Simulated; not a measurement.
# AlGaN2: the cost of one run

Computed with an electronic-structure code (DFT PBE, scalar-relativistic, plane waves, PAW, unless a step's input says otherwise).

4 further runs of the same task are left out: 2 that didn't finish, 2 set aside as unsound or not needed.

### Step 1. Starting point

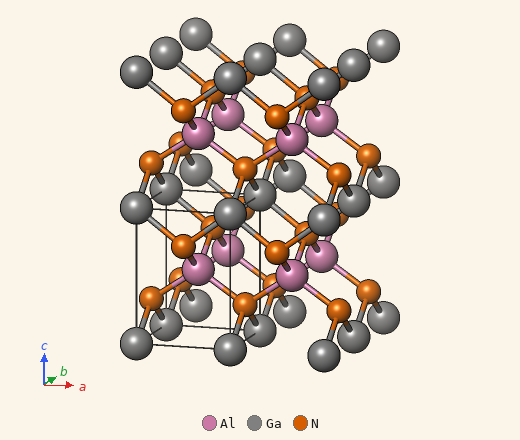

Start, viewed slightly off an axis; aluminium pink, gallium grey, nitrogen orange. 2×2×2 cells are drawn. Atoms on the faces are drawn again on the opposite ones.

Coordinates:

```xyz
4
Lattice="3.1683 0.0000 0.0000 0.0000 3.1683 0.0000 0.0000 0.0000 4.4631" Properties=species:S:1:pos:R:3 pbc="T T T"
Al    1.5841    1.5841    2.2316
Ga    0.0000    0.0000    0.0000
N     1.5841    0.0000    3.2950
N     0.0000    1.5841    1.1681
```

It goes back to an entry of the Materials Project, which need not be the stable form.

It is the result of an earlier relaxation at this level (volume 11.20 Å³/atom; gap on the mesh: 2.65 eV).

### Step 2. A stricter relaxation

The response runs start from a cell at rest, found with their own mesh and filling of the bands.

input.yaml

```yaml
crystal:
  lattice:
    - [3.1682734812, 0.0, 0.0]
    - [0.0, 3.1682734812, 0.0]
    - [0.0, 0.0, 4.4631407426]
  atoms:
    - { symbol: Al, position: [0.5, 0.5, 0.5] }
    - { symbol: Ga, position: [0.0, 0.0, 0.0] }
    - { symbol: "N", position: [0.5, 0.0, 0.7382749172] }
    - { symbol: "N", position: [0.0, 0.5, 0.2617250828] }
basis:
  ecutwfc: 420
kpoints:
  mp_grid: { grid: [8, 8, 6] }
hamiltonian:
  xc: pbe
scf:
  occupations: { method: fixed }
output:
  forces: true
  stress: true
  eigenvalues: true
  write_density: true
  write_potential: true
  elf: true
  volumetric_format: npy
relax:
  adjacent_minimum: "off"
  f_tol: 0.001
  max_steps: 60
  cell: { stress_tol: 0.01 }
```

On the command line:

```sh
> dft run input.yaml --threads 1 --pin off --max-ram 3072MiB --backend cpu --events-out ev --progress --plain --runs-dir out
```

Q: Estimate wall time and peak memory on 1 thread of Intel Xeon Platinum 8375C at 2.90GHz (Ice Lake), shared host.

About 9.2 s, with a peak of 0.42 GiB.
